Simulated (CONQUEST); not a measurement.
# Single-point calculation at one volume of an equation of state of ScF3

ScF3 (Pm-3m, 4 atoms in the cell), computed with Kohn-Sham DFT of a periodic cell, PBE, PseudoDojo NC PBE, no spin polarisation (CONQUEST 1.3).

The structure derives from an entry of the Crystallography Open Database. It belongs to a series of runs on one base structure; here: volume scaled by 0.98.

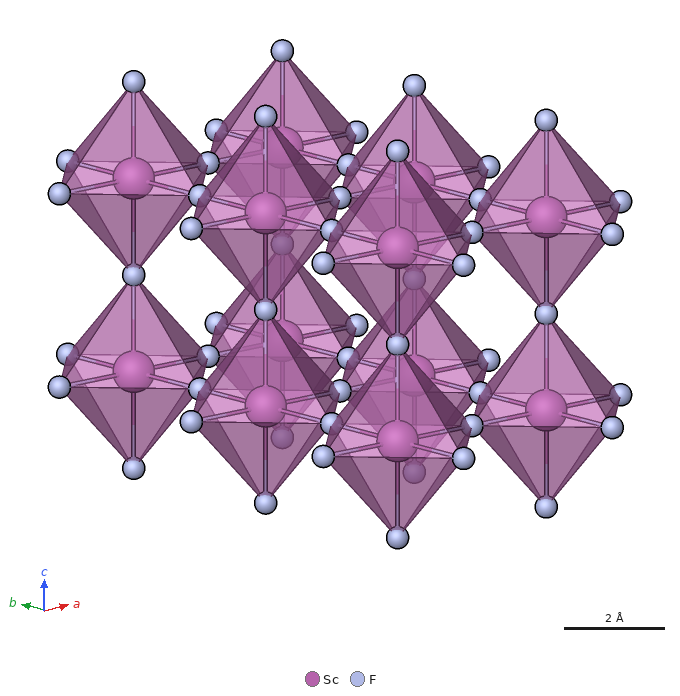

The input geometry (polyhedral view of the cell of the calculation, repeated 1 × 2 × 1, seen at an oblique angle; polyhedra are completed across the faces of the cell).

Input
```
IO.Title ScF3
IO.Coordinates coords.dat
IO.FractionalAtomicCoords T
IO.Iprint 2
IO.Iprint_init 1
General.NumberOfSpecies 2
General.PseudopotentialType hamann
AtomMove.TypeOfRun static
AtomMove.FullStress T
Grid.PointsAlongX 48
Grid.PointsAlongY 48
Grid.PointsAlongZ 48
DM.SolutionMethod diagon
Diag.MPMesh T
Diag.GammaCentred T
Diag.MPMeshX 7
Diag.MPMeshY 7
Diag.MPMeshZ 7
Diag.kT 0.00183747
minE.SCTolerance 1e-6
SC.MaxIters 100
IO.AtomChargeOutput T
%block ChemicalSpeciesLabel
1 44.960 Sc
2 19.000 F
%endblock
```

Launch command:
```bash
Conquest
```

The program's output
```
Simulation cell dimensions:     7.5315 a0 x     7.5315 a0 x     7.5315 a0

      Atomic coordinates (a0)
         Atom         X         Y         Z  Species
            1    0.0000    0.0000    0.0000        1
            2    3.7658    0.0000    0.0000        2
            3    0.0000    3.7658    0.0000        2
            4    0.0000    0.0000    3.7658        2

         Monkhorst-Pack mesh:   7 x   7 x   7 gamma-centred
        This calculation includes non-local pseudopotentials,
         with a maximum core radius of      8.11966410

    Job title: ScF3
    Job to be run: static calculation

    Ground state search:
      Support functions represented with PAO basis
      1:1 PAO to SF mapping
      Non-spin-polarised electrons
      Solving for the K matrix using diagonalisation
      Using Fermi-Dirac smearing

    Integration grid size:     48 x   48 x   48

    Integration grid spacing:  0.157 a0 x 0.157 a0 x 0.157 a0

    Number of species:  2
    --------------------------------------------------------
    |   #  mass (au)  Charge (e)  SF Rad (a0)  NSF  Label  |
    --------------------------------------------------------
    |   1     44.960      11.000        8.316   13  Sc     |
    |   2     19.000       7.000        4.707    9  F      |
    --------------------------------------------------------
          SCF tolerance:                 0.00000100
          SCF iterations:               100

    The functional used will be GGA PBE96

           radial cut-off to be used is taken to be max PAO cut-off radius for this species:    8.119664

           greatest ang. mom. for making density from PAOs:  2

           radial cut-off to be used is taken to be max PAO cut-off radius for this species:    4.420713

           greatest ang. mom. for making density from PAOs:  2
    Minimum blocs/proc is     1728. Maximum blocs/proc is     1728
    set_atom_dens: In set_atomic_density, electrons :      32.000000000000
 matrix_size & matrix_size_padH =           40          40

    Screened ion int: energy:     -97.712890289411 Ha

    new_SC_potl: Starting.  Tolerance:  0.10000E-05

    PulayMixSC: Starting Pulay mixing, A_up =  0.500 A_dn =  0.500
    PulayMixSC: Spin non-polarised calculation.
          Harris-Foulkes Energy            :      -122.709046112240230 Ha
          (TS=0 as O(N) or entropic contribution is negligible)
          DFT Total Energy                 :      -122.510218959700921 Ha
          Total number of electrons        :        32.000000000000426
    PulayMixSC: Pulay iteration     1 residual:              0.69977E-02
          Harris-Foulkes Energy            :      -122.627507520419229 Ha
          (TS=0 as O(N) or entropic contribution is negligible)
          DFT Total Energy                 :      -122.612396386514590 Ha
          Total number of electrons        :        31.999997730864287
    PulayMixSC: Pulay iteration     2 residual:              0.22851E-02
          Harris-Foulkes Energy            :      -122.622747236662875 Ha
          (TS=0 as O(N) or entropic contribution is negligible)
          DFT Total Energy                 :      -122.622253127947502 Ha
          Total number of electrons        :        31.999992742877129
    PulayMixSC: Pulay iteration     3 residual:              0.58190E-03
          Harris-Foulkes Energy            :      -122.622798005116948 Ha
          (TS=0 as O(N) or entropic contribution is negligible)
          DFT Total Energy                 :      -122.622005421230938 Ha
          Total number of electrons        :        31.999987147444788
    PulayMixSC: Pulay iteration     4 residual:              0.44969E-03
          Harris-Foulkes Energy            :      -122.622528670956939 Ha
          (TS=0 as O(N) or entropic contribution is negligible)
          DFT Total Energy                 :      -122.622516335613270 Ha
          Total number of electrons        :        31.999987046209586
    PulayMixSC: Pulay iteration     5 residual:              0.50059E-04
          Harris-Foulkes Energy            :      -122.622524298699489 Ha
          (TS=0 as O(N) or entropic contribution is negligible)
          DFT Total Energy                 :      -122.622524248403479 Ha
          Total number of electrons        :        31.999987008418131
    PulayMixSC: Pulay iteration     6 residual:              0.35579E-05
          Harris-Foulkes Energy            :      -122.622524281693970 Ha
          (TS=0 as O(N) or entropic contribution is negligible)
          DFT Total Energy                 :      -122.622524279810349 Ha
          Total number of electrons        :        31.999987009110910
    PulayMixSC: Pulay iteration     7 residual:              0.70056E-06
    PulayMixSC: Reached SCF tolerance of  0.70056E-06 after      7 iterations
      | Number of electrons      =        31.999987
      |* band energy as 2Tr[K.H] =       -25.425734299425493 Ha
      |  screened ion-ion energy =       -97.712890289411476 Ha
      |  Ha correction           =        -1.638096643130445 Ha
      |  XC correction           =         2.154215343911872 Ha
      |* Harris-Foulkes energy   =      -122.622524281693970 Ha
      |* DFT total energy        =      -122.622524279810349 Ha
      |  estimated accuracy      =        -0.000000001883620 Ha

    force: Forces on atoms (Ha/a0)
    force:  Atom   X              Y              Z
    force:     1   0.0000000000   0.0000000000   0.0000000000
    force:     2  -0.0000000000  -0.0000000000  -0.0000000000
    force:     3  -0.0000000000   0.0000000000  -0.0000000000
    force:     4   0.0000000000   0.0000000000  -0.0000000000

    force: Maximum force :        0.00000000(Ha/a0) on atom         1 in z direction
    force: Force Residual:        0.00000000 Ha/a0
    force: Total stress:         -6.03579984     0.00000000     0.00000000 GPa
                             0.00000000    -6.03579984     0.00000000
                             0.00000000     0.00000000    -6.03579984
    force: Average pressure:      6.03579984 GPa

    force: Finished force
    get_E_and_F: Change in energy during last step of electronic optimisation:  0.17006E-07

    BIBLIOGRAPHY: Please consider citing the following references in the conquest.bib file

    CONQUEST:         Bowler2002pt, Miyazaki2004, Nakata2020
    Basis:            Bowler2019
    DM:               Bowler:2006xr
    Pseudopotentials: Hamann2013, Bowler2019
    XC functional:    Perdew1996
```

File coords.dat
```
    7.5315412529     0.0000000000     0.0000000000
    0.0000000000     7.5315412529     0.0000000000
    0.0000000000     0.0000000000     7.5315412529
4
  0.0000000000   0.0000000000   0.0000000000 1 T T T
  0.5000000000   0.0000000000   0.0000000000 2 T T T
  0.0000000000   0.5000000000   0.0000000000 2 T T T
  0.0000000000   0.0000000000   0.5000000000 2 T T T
```

Key numbers

| quantity | value |
| --- | --- |
| outcome | converged |
| space group (tolerance 0.01 Å) | Pm-3m (221) |
| electrons treated | 32 |
| free energy | −3336.7289 eV |
| Fermi energy | −6.616 eV |
| gap on the k-point mesh | 5.94 eV |
| pressure | 6.04 GPa |
| largest force (length of the vector) | under 0.001 eV/Å |
| hardware | 1 thread of Intel Xeon (Emerald Rapids), 64 GiB of memory available, shared host |
| wall time | 34 s |
| peak memory | 0.46 GiB |

Remarks

Points of doubt noted for this run: small atomic basis. The cell is under a pressure of 6.0 GPa at this level, so it is not at its equilibrium volume.
